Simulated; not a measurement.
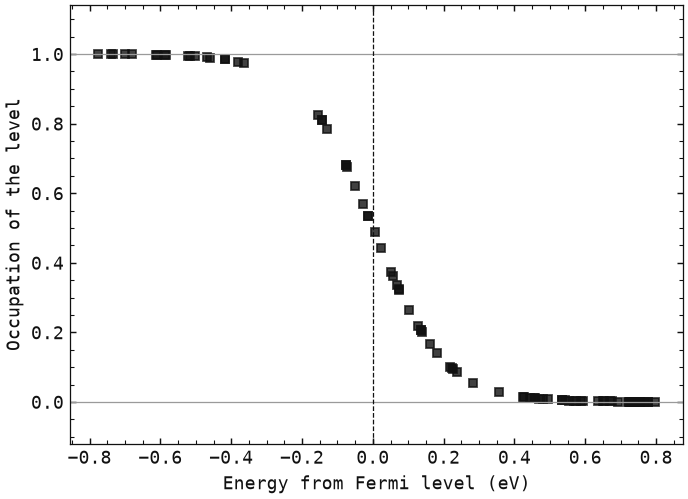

Occupations of the one-electron levels of the k mesh against their energy, from a run on CaTiS₂, space group P-3m1, 4 atoms in the cell, with the program.

Which smearing scheme was used (Fermi-Dirac, Gaussian, Methfessel-Paxton or cold), and about what width?

Answer. Fermi-Dirac smearing with a width of 0.1 eV. The occupations stay between 0 and 1 and have long exponential tails; the slope at the Fermi level is 1/(4 × width).

Timing: the run behind this (4 atoms in its input) took 5.8 s on one thread (processor not recorded). The program was a development build.
